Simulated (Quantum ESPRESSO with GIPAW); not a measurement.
# How far the functional moves the shieldings of SrCl₂

SrCl₂ in the cubic space group Fm3̄m. The magnetic shielding tensors come from the GIPAW calculations (LDA, Wu-Cohen and PBE, Quantum ESPRESSO), with the atoms as given. Atoms, cutoff and mesh are the same in all of them. The shieldings leave out the macroscopic shape term, which is the same for all sites.

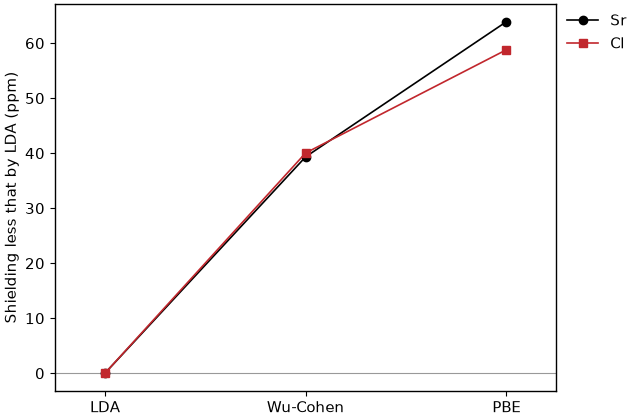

| site | neighbours | LDA (ppm) | Wu-Cohen (ppm) | PBE (ppm) |
| --- | --- | --- | --- | --- |
| Sr | eight Cl at 3.02 Å | 2865.2 | 2904.5 | 2929.1 |
| Cl | four Sr at 3.02 Å | 676.5 | 716.6 | 735.3 |

Sr answers more to the functional: its shielding spans 63.9 ppm, that of Cl 58.8 ppm. Shieldings of different functionals shouldn't be mixed: a shift needs its reference from the same one.

Measured cost of this study's runs, whether or not they are used above (SrCl2, 3 atoms, k-mesh 4×4×4, cutoff 55 Ry), all on 4 MPI ranks of Arm Neoverse V1, shared host:

| program | run | level | wall time |
| --- | --- | --- | --- |
| Quantum ESPRESSO's pw.x | SCF | PBE | 10 s |
| Quantum ESPRESSO's gipaw.x | NMR shieldings | PBE | 49 s |
| Quantum ESPRESSO's pw.x | SCF | LDA | 7.3 s |
| Quantum ESPRESSO's gipaw.x | NMR shieldings | LDA | 49 s |
| Quantum ESPRESSO's pw.x | SCF | Wu-Cohen | 13 s |
| Quantum ESPRESSO's gipaw.x | NMR shieldings | Wu-Cohen | 48 s |

Each time is that of one step. Some steps read the files of earlier runs, which need not all be listed here.

[This study's Quantum ESPRESSO runs used a patched development version (8.0dev).]
